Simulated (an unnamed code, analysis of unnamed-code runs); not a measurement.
**V_F-V_F (F2 centre) (0) in a 64-atom cell of LiF (Fm-3m)**

Aim: the structure, spin and electronic states of V_F-V_F (F2 centre) in LiF (Fm-3m) with charge 0. The model is a cell of 64 host atoms with 2 F taken out.

Main program and level: unnamed code; plane-wave PAW DFT, r2SCAN; relaxation and single points of a defect supercell.

### Step 1. The structure

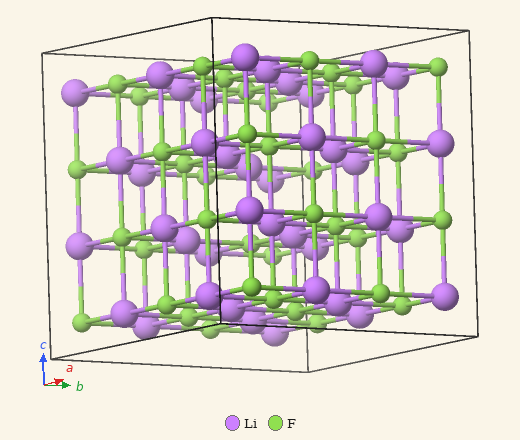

The starting structure, seen from a free direction (lithium purple, fluorine green). Some periodic images of atoms are drawn too.

The cell holds 62 atoms: 32 Li and 30 F. Cell: a = 7.979 Å, b = 7.979 Å, c = 7.979 Å, α = 90.0°, β = 90.0°, γ = 90.0°. It derives from LiF (space group Fm-3m). Nearest the centre at fractional (0.250, 0.375, 0.375): Li11 at 1.41 Å, Li18 at 1.41 Å, Li32 at 2.44 Å, Li2 at 2.44 Å, F20 at 2.44 Å, Li24 at 2.44 Å, F13 at 2.44 Å, F44 at 2.44 Å.

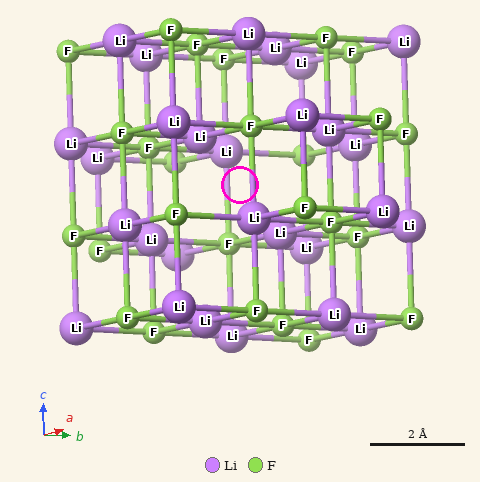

The atoms within 5 Å of the centre. A ring marks the centre wherever it is empty.

As a file:

```xyz
62
Lattice="7.9793 0.0000 0.0000 0.0000 7.9793 0.0000 0.0000 0.0000 7.9793" Properties=species:S:1:pos:R:3 pbc="T T T"
Li    0.0000    0.0000    0.0000
Li    0.0000    1.9948    1.9948
Li    1.9948    0.0000    1.9948
Li    1.9948    1.9948    0.0000
F     0.0000    0.0000    1.9948
F     0.0000    1.9948    0.0000
F     1.9948    0.0000    0.0000
Li    0.0000    0.0000    3.9896
Li    0.0000    1.9948    5.9845
Li    1.9948    0.0000    5.9845
Li    1.9948    1.9948    3.9896
F     0.0000    0.0000    5.9845
F     0.0000    1.9948    3.9896
F     1.9948    0.0000    3.9896
F     1.9948    1.9948    5.9845
Li    0.0000    3.9896    0.0000
Li    0.0000    5.9845    1.9948
Li    1.9948    3.9896    1.9948
Li    1.9948    5.9845    0.0000
F     0.0000    3.9896    1.9948
F     0.0000    5.9845    0.0000
F     1.9948    3.9896    0.0000
F     1.9948    5.9845    1.9948
Li    0.0000    3.9896    3.9896
Li    0.0000    5.9845    5.9845
Li    1.9948    3.9896    5.9845
Li    1.9948    5.9845    3.9896
F     0.0000    3.9896    5.9845
F     0.0000    5.9845    3.9896
F     1.9948    5.9845    5.9845
Li    3.9896    0.0000    0.0000
Li    3.9896    1.9948    1.9948
Li    5.9845    0.0000    1.9948
Li    5.9845    1.9948    0.0000
F     3.9896    0.0000    1.9948
F     3.9896    1.9948    0.0000
F     5.9845    0.0000    0.0000
F     5.9845    1.9948    1.9948
Li    3.9896    0.0000    3.9896
Li    3.9896    1.9948    5.9845
Li    5.9845    0.0000    5.9845
Li    5.9845    1.9948    3.9896
F     3.9896    0.0000    5.9845
F     3.9896    1.9948    3.9896
F     5.9845    0.0000    3.9896
F     5.9845    1.9948    5.9845
Li    3.9896    3.9896    0.0000
Li    3.9896    5.9845    1.9948
Li    5.9845    3.9896    1.9948
Li    5.9845    5.9845    0.0000
F     3.9896    3.9896    1.9948
F     3.9896    5.9845    0.0000
F     5.9845    3.9896    0.0000
F     5.9845    5.9845    1.9948
Li    3.9896    3.9896    3.9896
Li    3.9896    5.9845    5.9845
Li    5.9845    3.9896    5.9845
Li    5.9845    5.9845    3.9896
F     3.9896    3.9896    5.9845
F     3.9896    5.9845    3.9896
F     5.9845    3.9896    3.9896
F     5.9845    5.9845    5.9845
```

Known beforehand: the electronic dielectric constant, 2.09, and the static one, 9.00, computed on the host (DFPT, PBEsol, on the r2SCAN cell), and a cell off the functional's own equilibrium shifts the ionic part.

The cell's shortest repeat is 8.0 Å.

The total moment is held at 2 μB.

### Step 2. Relaxation, r2SCAN

Each atom starts 0.05 Å or so off its site in a random direction: a symmetric start keeps its symmetry, and would miss off-centre moves and Jahn–Teller distortions. Forces are taken at the zone centre alone. The moment is locked at 2 μB to get this spin state; other moments, where tried, are runs of their own.

q0_M2.relax_smeared/input.yaml reads:

```yaml
crystal:
  lattice:
    - [3.98963446, 0.0, 0.0]
    - [0.0, 3.98963446, 0.0]
    - [0.0, 0.0, 3.98963446]
  atoms:
    - { symbol: Li, position: [0.0, 0.0, 0.0] }
    - { symbol: Li, position: [0.0, 0.5, 0.5] }
    - { symbol: Li, position: [0.5, 0.0, 0.5] }
    - { symbol: Li, position: [0.5, 0.5, 0.0] }
    - { symbol: F, position: [0.0, 0.0, 0.5] }
    - { symbol: F, position: [0.0, 0.5, 0.0] }
    - { symbol: F, position: [0.5, 0.0, 0.0] }
    - { symbol: F, position: [0.5, 0.5, 0.5] }
  supercell: [2, 2, 2]
  defects: [{ vacancy: 30 }, { vacancy: 7 }]
basis:
  ecutwfc: 500
  xc_grid: 2
hamiltonian:
  xc: r2scan
kpoints:
  mp_grid: { grid: [1, 1, 1] }
magnetization:
  spin_polarized: true
  initial_magnetization: 2
  spin_locking: { lock_magnetization: hard }
scf:
  occupations: { method: fermi_dirac, width: 0.01 }
  max_iter: 100
output:
  forces: true
  charged_corrections:
    epsilon: 2.09
    static_epsilon: 9.0
    defect_position: [0.25, 0.375, 0.375]
relax:
  f_tol: 0.01
  max_steps: 80
  random_displacement: { amplitude: 0.05, seed: 4207 }
checkpoint:
  write: "../q0_M2.relax_smeared.run"
  compress: false
  write_wavefunctions: true
  write_every: 100000
```

The run is started by

```console
dft run input.yaml --threads 4 --pin off --max-ram 14131MiB --backend cpu --events-out ev --progress --plain --runs-dir out
```

Numbers of over 12 decimals in the logs are rounded to 6 here.

Log:

```text
[... repeated set-up lines and file paths are left out, and long positions are rounded to six places ...]
Warning: This run holds its total moment fixed (magnetization.spin_locking.lock_magnetization: hard) and mixes its density by anderson or broyden (scf.mixing.algorithm, typed or taken by auto). [...]
Engine: dft, aarch64-unknown-linux-gnu
Pseudopotentials: kind: paw
Pseudopotential: Li, paw, valence charge 3, recommended cutoff 500 eV (meta_gga), Li.paw
Pseudopotential: F, paw, valence charge 7, recommended cutoff 500 eV (meta_gga), F.paw
Functional definition: r2SCAN
  parameter k0 = 0.174
  parameter k1 = 0.065
  parameter a1 = 4.9479
  exchange = r2scan_x(k0 = k0, k1 = k1, a1 = a1)
  correlation = r2scan_c
Crystal: 62 atoms, lattice volume = 508.030 Å³
Basis set: ecut = 500 eV, 12965 PW (Γ), exchange–correlation on 120×120×120 points (8 copies of the dense FFT grid, shifted against one another)
Bands: 216, of which v1, the nominal top of the filled ones, is band 153 counted from 1 (152 counted from 0)
Symmetry: 1 space group operations
k-points: 1
Non-local potential: Li, projectors of the file, l = 0: 3, l = 1: 2, l = 2: 1
Non-local potential: F, projectors of the file, l = 0: 2, l = 1: 2, l = 2: 1
PAW form: soft (Blöchl's): semilocal exchange-correlation on the pseudo side does not see the compensation charge
PAW frozen core: F, regenerated for the run's functional (the file was generated under x = pbe(κ = 0.804, μ = 0.219515), c = pbe(β = 0.066725))
PAW one-centre angular grid: Li, 302 points (default); XC on 327 of its mesh's 2665 points in the sphere
PAW one-centre angular grid: F, 302 points (default); XC on 160 Gauss nodes
Initial density: superposition of atomic densities (chi_scale 0.1, normalization cell, long waves kept (reshape's long-wave potential 0.57 eV rms))
Starting moments: Σ|m| = 2 μB on 62 of 62 sites
Initial wavefunctions: pseudopotential atomic-orbital guess
Functional: x = r2scan, c = r2scan; τ floored in thin density (d = 2e-4 eV/Å³)
SCF iter   1: F=—  HF=-30949.046726 eV  |F-HF|=—  |Δ(HF+E_count)|=         —  Δρ=3.31e-2 (↑2.84e-2 ↓3.31e-2)  dr2=1.15e1  dr2_τ=1.65e-1  dr2_m=2.53e-1  M=2.000 μB ∫|m|=2.052 μB  β_m=1.20  ethr=3.10e-3  ⟨swp⟩=5.0  Hψ=1572  notcnv=0  defer=78
preconditioner: auto → Resta (q_TF=auto, 2.507 Å⁻¹)  ε∞=2.9  [insulator: Δε(μ)=3.626 eV  Ē_g=16.064 eV  σ=0.010 eV  W_gap=1.00  n_scr=146 (ndim 8)  ℏωp=22.2 eV  f_vac=0.000  D(μ)=0.00/eV (n_scr^D=0)  ε∞_Penn≈2.9]
spin=Collinear: Resta preconditioning applied to the charge; magnetization (m = ρ↑ − ρ↓) channel mixes plain (no charge-response kernel on spin).
SCF iter   2: F=—  HF=-30955.195064 eV  |F-HF|=—  |Δ(HF+E_count)|=    6.15e0  Δρ=2.19e-2 (↑2.19e-2 ↓2.06e-2)  dr2=6.02e0  dr2_τ=3.77e-1  dr2_m=6.60e-3  M=2.000 μB ∫|m|=2.081 μB  β_m=1.20  ethr=3.10e-3  ⟨swp⟩=3.0  Hψ=518  notcnv=0  defer=117  κ⁻¹=1.0e0(r=1)
SCF iter   3: F=—  HF=-30957.113745 eV  |F-HF|=—  |Δ(HF+E_count)|=    1.92e0  Δρ=1.12e-2 (↑9.46e-3 ↓1.12e-2)  dr2=1.65e0  dr2_τ=3.92e-2  dr2_m=1.31e-2  M=2.000 μB ∫|m|=2.030 μB  β_m=1.20  ethr=1.97e-3  ⟨swp⟩=3.0  Hψ=558  notcnv=0  defer=117  κ⁻¹=3.1e-1(r=2)
SCF iter   4: F=—  HF=-30957.265700 eV  |F-HF|=—  |Δ(HF+E_count)|=   1.52e-1  Δρ=2.89e-3 (↑2.84e-3 ↓2.89e-3)  dr2=1.53e-1  dr2_τ=1.05e-2  dr2_m=1.64e-3  M=2.000 μB ∫|m|=2.032 μB  β_m=1.20  ethr=5.39e-4  ⟨swp⟩=3.5  Hψ=800  notcnv=0  defer=117  κ⁻¹=4.5e-2(r=3)
SCF iter   5: F=—  HF=-30957.319648 eV  |F-HF|=—  |Δ(HF+E_count)|=   5.39e-2  Δρ=1.63e-3 (↑1.63e-3 ↓1.53e-3)  dr2=2.94e-2  dr2_τ=8.70e-4  dr2_m=2.45e-4  M=2.000 μB ∫|m|=2.028 μB  β_m=1.20  ethr=5.01e-5  ⟨swp⟩=5.0  Hψ=704  notcnv=0  defer=113  κ⁻¹=7.9e-3(r=4)
SCF iter   6: F=—  HF=-30957.339723 eV  |F-HF|=—  |Δ(HF+E_count)|=   2.01e-2  Δρ=1.10e-3 (↑1.07e-3 ↓1.10e-3)  dr2=1.21e-2  dr2_τ=3.06e-4  dr2_m=2.20e-5  M=2.000 μB ∫|m|=2.028 μB  β_m=1.20  ethr=9.62e-6  ⟨swp⟩=4.0  Hψ=441  notcnv=0  defer=113  κ⁻¹=7.4e-4(r=5)
SCF iter   7: F=—  HF=-30957.354971 eV  |F-HF|=—  |Δ(HF+E_count)|=   1.52e-2  Δρ=3.07e-4 (↑3.07e-4 ↓2.89e-4)  dr2=1.38e-3  dr2_τ=2.28e-5  dr2_m=2.60e-5  M=2.000 μB ∫|m|=2.029 μB  β_m=1.20  ethr=3.96e-6  ⟨swp⟩=5.0  Hψ=623  notcnv=0  defer=113  κ⁻¹=2.2e-4(r=6)
SCF iter   8: F=—  HF=-30957.354903 eV  |F-HF|=—  |Δ(HF+E_count)|=   6.79e-5  Δρ=1.20e-4 (↑1.19e-4 ↓1.20e-4)  dr2=2.10e-4  dr2_τ=4.60e-6  dr2_m=2.66e-6  M=2.000 μB ∫|m|=2.029 μB  β_m=1.20  ethr=4.52e-7  ⟨swp⟩=4.0  Hψ=760  notcnv=0  defer=112  κ⁻¹=5.0e-5(r=7)
SCF iter   9: F=—  HF=-30957.354954 eV  |F-HF|=—  |Δ(HF+E_count)|=   5.07e-5  Δρ=8.01e-5 (↑7.78e-5 ↓8.01e-5)  dr2=7.14e-5  dr2_τ=1.47e-6  dr2_m=6.28e-7  M=2.000 μB ∫|m|=2.029 μB  β_m=1.20  ethr=6.86e-8  ⟨swp⟩=2.5  Hψ=601  notcnv=0  defer=112  κ⁻¹=7.4e-6(r=8)
SCF iter  10: F=—  HF=-30957.354977 eV  |F-HF|=—  |Δ(HF+E_count)|=   2.34e-5  Δρ=3.57e-5 (↑3.57e-5 ↓3.41e-5)  dr2=1.17e-5  dr2_τ=2.54e-7  dr2_m=9.06e-8  M=2.000 μB ∫|m|=2.029 μB  β_m=1.20  ethr=2.33e-8  ⟨swp⟩=2.5  Hψ=613  notcnv=0  defer=112  κ⁻¹=2.8e-6(r=8)
SCF iter  11: F=—  HF=-30957.354990 eV  |F-HF|=—  |Δ(HF+E_count)|=   1.28e-5  Δρ=9.46e-6 (↑9.46e-6 ↓9.44e-6)  dr2=1.43e-6  dr2_τ=3.66e-8  dr2_m=1.07e-8  M=2.000 μB ∫|m|=2.029 μB  β_m=1.20  ethr=8.17e-10  ⟨swp⟩=1.5  Hψ=1129  notcnv=0  κ⁻¹=6.8e-7(r=8)
SCF iter  12: F=-30957.354989 eV  HF=-30957.354989 eV  |F-HF|=1.60e-7  |Δ(HF+E_count)|=   6.34e-7  Δρ=5.37e-6 (↑5.32e-6 ↓5.37e-6)  dr2=4.06e-7  dr2_τ=1.20e-8  dr2_m=2.67e-9  M=2.000 μB ∫|m|=2.029 μB  ethr=4.66e-10  ⟨swp⟩=3.0  Hψ=932  notcnv=0
SCF 1 converged in 12 iterations: F = -30957.354989 eV  dr2 = 4.06e-7
  greatest PAW one-centre occupation: 0.999 electrons in one spin orbital (limit 2), on the Li atom at site 39 (counted from 0), in its partial waves of l = 0
relax step   1: F+E_penalty+E_count = -30957.35498905 eV  Δ(F+E_penalty+E_count) = +0.000e0 eV  max|allowed force component| = 4.238e-1 eV/Å  Δτ_max = 0.0000 Å  (12 SCF iters, dr2 threshold 2.50e-6 eV, accepted)
[... the SCF cycles and remarks between the steps are left out from here to the last step ...]
relax step   2: F+E_penalty+E_count = -30957.61648729 eV  Δ(F+E_penalty+E_count) = -2.615e-1 eV  max|allowed force component| = 2.277e-1 eV/Å  Δτ_max = 0.0431 Å  (8 SCF iters, dr2 threshold 1.12e-5 eV, accepted)
relax step   3: F+E_penalty+E_count = -30957.79193829 eV  Δ(F+E_penalty+E_count) = -1.755e-1 eV  max|allowed force component| = 1.991e-2 eV/Å  Δτ_max = 0.0615 Å  (8 SCF iters, dr2 threshold 3.24e-6 eV, accepted)
SCF iter   1: F=—  HF=-30957.791630 eV  |F-HF|=—  |Δ(HF+E_count)|=         —  Δρ=1.88e-4 (↑1.61e-4 ↓1.88e-4)  dr2=2.60e-4  dr2_τ=1.63e-3  dr2_m=3.18e-6  M=2.000 μB ∫|m|=2.029 μB  β_m=1.20  ethr=1.12e-6  ⟨swp⟩=5.0  Hψ=1137  notcnv=0  defer=116
SCF iter   2: F=—  HF=-30957.792388 eV  |F-HF|=—  |Δ(HF+E_count)|=   7.58e-4  Δρ=1.27e-4 (↑1.27e-4 ↓1.27e-4)  dr2=1.51e-4  dr2_τ=5.52e-6  dr2_m=9.40e-8  M=2.000 μB ∫|m|=2.029 μB  β_m=1.20  ethr=8.49e-8  ⟨swp⟩=2.0  Hψ=777  notcnv=0  defer=116  κ⁻¹=1.0e0(r=1)
SCF iter   3: F=—  HF=-30957.792434 eV  |F-HF|=—  |Δ(HF+E_count)|=   4.65e-5  Δρ=6.46e-5 (↑6.44e-5 ↓6.46e-5)  dr2=4.54e-5  dr2_τ=1.37e-6  dr2_m=7.23e-8  M=2.000 μB ∫|m|=2.029 μB  β_m=1.20  ethr=4.93e-8  ⟨swp⟩=2.0  Hψ=320  notcnv=0  defer=116  κ⁻¹=2.1e-2(r=2)
SCF iter   4: F=—  HF=-30957.792303 eV  |F-HF|=—  |Δ(HF+E_count)|=   1.32e-4  Δρ=1.61e-5 (↑1.61e-5 ↓1.57e-5)  dr2=2.21e-6  dr2_τ=4.42e-8  dr2_m=7.38e-9  M=2.000 μB ∫|m|=2.029 μB  β_m=1.20  ethr=1.48e-8  ⟨swp⟩=2.5  Hψ=496  notcnv=0  defer=116  κ⁻¹=4.4e-4(r=3)
SCF iter   5: F=—  HF=-30957.792303 eV  |F-HF|=—  |Δ(HF+E_count)|=   4.82e-8  Δρ=9.84e-6 (↑9.72e-6 ↓9.84e-6)  dr2=8.34e-7  dr2_τ=2.27e-8  dr2_m=2.12e-9  M=2.000 μB ∫|m|=2.029 μB  β_m=1.20  ethr=7.23e-10  ⟨swp⟩=2.0  Hψ=332  notcnv=0  defer=116  κ⁻¹=2.0e-4(r=4)
SCF iter   6: F=—  HF=-30957.792303 eV  |F-HF|=—  |Δ(HF+E_count)|=   1.79e-7  Δρ=2.96e-6 (↑2.80e-6 ↓2.96e-6)  dr2=8.78e-8  dr2_τ=4.06e-9  dr2_m=1.33e-9  M=2.000 μB ∫|m|=2.029 μB  β_m=1.20  ethr=3.27e-11  ⟨swp⟩=2.0  Hψ=1216  notcnv=0  κ⁻¹=2.5e-5(r=5)
SCF iter   7: F=-30957.792303 eV  HF=-30957.792303 eV  |F-HF|=1.47e-8  |Δ(HF+E_count)|=   2.24e-8  Δρ=1.53e-6 (↑1.53e-6 ↓1.53e-6)  dr2=2.00e-8  dr2_τ=1.25e-9  dr2_m=3.28e-10  M=2.000 μB ∫|m|=2.029 μB  ethr=2.87e-11  ⟨swp⟩=3.0  Hψ=807  notcnv=0
SCF 4 converged in 7 iterations: F = -30957.792303 eV  dr2 = 2.00e-8
relax step   4: F+E_penalty+E_count = -30957.79230282 eV  Δ(F+E_penalty+E_count) = -3.645e-4 eV  max|allowed force component| = 1.786e-3 eV/Å  Δτ_max = 0.0047 Å  (7 SCF iters, accepted)
NSCF: frozen V_eff on 1 k-points
the band table was solved once a step of the walk had ended and its energy, with any forces and stress, was formed, with the checks that follow a solve (1903 applications of the Hamiltonian). They found nothing against the state; [...]
iter 1 solved again at ethr=6.50e-12 eV; its pass at ethr=3.10e-3 eV (dr2=1.99e-8 eV) is discarded
SCF iter   1: F=—  HF=-30957.792303 eV  |F-HF|=—  |Δ(HF+E_count)|=         —  Δρ=1.53e-6 (↑1.52e-6 ↓1.53e-6)  dr2=1.99e-8  dr2_τ=1.24e-9  dr2_m=3.23e-10  M=2.000 μB ∫|m|=2.029 μB  β_m=1.20  ethr=6.50e-12  ⟨swp⟩=1.0  Hψ=1204  notcnv=0
SCF iter   2: F=-30957.792303 eV  HF=-30957.792303 eV  |F-HF|=8.85e-9  |Δ(HF+E_count)|=   7.53e-9  Δρ=1.12e-6 (↑1.12e-6 ↓1.12e-6)  dr2=1.17e-8  dr2_τ=6.43e-10  dr2_m=8.97e-12  M=2.000 μB ∫|m|=2.029 μB  ethr=6.50e-12  ⟨swp⟩=2.0  Hψ=746  notcnv=0
SCF 5 converged in 2 iterations: F = -30957.792303 eV  dr2 = 1.17e-8
NSCF: frozen V_eff on 1 k-points
the band table was solved once a step of the walk had ended and its energy, with any forces and stress, was formed, with the checks that follow a solve (1464 applications of the Hamiltonian). They found nothing against the state; [...]
SCF converged after 2 iterations
Stability not checked: this state was not tested for a lower state beside it, because the mixer in use, unlike msr1, does not test its closes by its own steps (another_mixer; see scf.mixing.algorithm and scf.lower_state_search)
Magnetization: 2.0000 μB (154.0000 up, 152.0000 down)
Absolute magnetization: 2.0300 μB (∫|ρ↑−ρ↓|, with the PAW one-centre terms)
Spin contamination: 0.0011 ħ² per cell (⟨S²⟩ above its minimum at these occupations)
Per-site moments (μB) at R_I (Å): [(4.063634834247371e-5, 0.821849), (0.016463, 0.808765), (0.017133, 0.802972), [... 59 left out ...]
Free energy (F): -30957.792303 eV
Harris-Foulkes:  -30957.792303 eV  (|F-HF|=8.85e-9)
Internal energy: -30957.792303 eV  (E = F + TS)
E sigma→0 (E₀):  -30957.792303 eV
Fermi energy:    7.576792 (↑ 8.981188, ↓ 4.143936) eV
--- Per-component energies (eV) ---
  E_band       = -4037.243781
  E_kinetic    = 7024.674227
  E_local      = -20491.364339  (includes V_loc(G=0)·N_el)
  E_nonlocal   = 1124.287368
  E_hartree    = 7323.129129
  E_xc         = -2756.348224
  E_vxc        = -4031.226913  (∫ρ·V_xc dr)
  E_paw        = -6796.848063  (= ΣΔE_a)
  E_vpaw       = -2601.805097  (= ΣTr[D̂ρ^β])
  E_aug_tail   = 0.034161  (compensation charges beyond the density's cutoff)
  E_vtau       = 291.896927  (kinetic-family band-sum trace: ∫τ·v_τ [+ j·A + Jᵃ·Aᵃ] dr)
  E_ewald      = -16384.414817
  E_core_change = -0.941746  (= ΣΔE_core)
  E_smearing   = -0.000000  (= −TS)
  E_closure    = 0.000000  (closes the sum)
  Σ components = -30957.792303   (vs F -30957.792303, Δ=0.00e0)
--- Forces (eV/Å), atoms counted from 1 ---
  atom   1  Li     0.00038559     0.00093852     0.00009516
  atom   2  Li     0.00099662    -0.00017212    -0.00011618
  [... 8 atoms left out ...]
  atom  11  Li    -0.00019991     0.00025018    -0.00028782
  [... 1 atom left out ...]
  atom  13  F     -0.00182069     0.00019504     0.00001633
  [... 4 atoms left out ...]
  atom  18  Li     0.00000246     0.00011803     0.00037966
  [... 1 atom left out ...]
  atom  20  F     -0.00118004    -0.00159823     0.00076893
  [... 3 atoms left out ...]
  atom  24  Li     0.00093478     0.00011120    -0.00012000
  [... 7 atoms left out ...]
  atom  32  Li    -0.00118614    -0.00019198    -0.00005085
  [... 11 atoms left out ...]
  atom  44  F      0.00149325    -0.00013059    -0.00062655
  [... 6 atoms left out ...]
  atom  51  F      0.00105560     0.00011891     0.00022243
  [... 3 atoms left out ...]
  atom  55  Li    -0.00155020     0.00004589    -0.00039104
  [... 7 atoms left out ...]
  max |Σ_I F_I| component: 2.35e-3 eV/Å
--- Band table (eV) ---
  k-point 0 ↑: bands = ["-41.5432", "-41.5083", "-41.5061", "-41.5038", [... 208 left out ...] "19.3647", "19.3897", "19.3943", "19.4557"]
  k-point 0 ↓: bands = ["-41.5395", "-41.5058", "-41.5048", "-41.5019", [... 208 left out ...] "19.3772", "19.3960", "19.3976", "19.4634"]
--- Relaxed structure (4 steps of the walk, 4 accepted, 0 SCFs on fresh bases) ---
  F+E_penalty+E_count = -30957.79230282 eV   max|allowed force component| = 1.786e-3 eV/Å
  atoms:
    - { symbol: Li, position: [-0.000577, 0.000224, -0.000562] }
    - { symbol: Li, position: [-0.004611, 0.250336, 0.249497] }
    [... 8 atoms left out ...]
    - { symbol: Li, position: [0.249643, 0.245876, 0.503642] }
    [... 1 atom left out ...]
    - { symbol: F, position: [-0.002255, 0.249368, 0.500128] }
    [... 4 atoms left out ...]
    - { symbol: Li, position: [0.249631, 0.504423, 0.245072] }
    [... 1 atom left out ...]
    - { symbol: F, position: [-0.002293, 0.500990, 0.248532] }
    [... 3 atoms left out ...]
    - { symbol: Li, position: [-0.004600, 0.499988, 0.499146] }
    [... 7 atoms left out ...]
    - { symbol: Li, position: [0.503939, 0.250343, 0.249502] }
    [... 11 atoms left out ...]
    - { symbol: F, position: [0.501578, 0.249382, 0.500144] }
    [... 6 atoms left out ...]
    - { symbol: F, position: [0.501603, 0.500928, 0.248558] }
    [... 3 atoms left out ...]
    - { symbol: Li, position: [0.503947, 0.499976, 0.499160] }
    [... 7 atoms left out ...]
```

Run time: 72 s. Hardware: 4 threads of Arm Neoverse V1, shared host; peak memory 1.2 GiB; 4.6 min of CPU time.

(Continued in part 2 of 2.)

[Logs are printed without paths, hosts, clocks, repeated set-up lines and the standing remarks that a program may print on its own settings, such as how far it seeks lower states.]

[Hosts, paths, dates, database ids (printed as entryN), source tags and the programs' standing remarks are cut or masked in the printed files.]

[A defect's name tells the site on which it was built; relaxed atoms can leave that site.]

[For some hosts the program warned that the k-mesh of the response run may be too coarse for force constants and the static dielectric constant; such warnings are not shown here.]
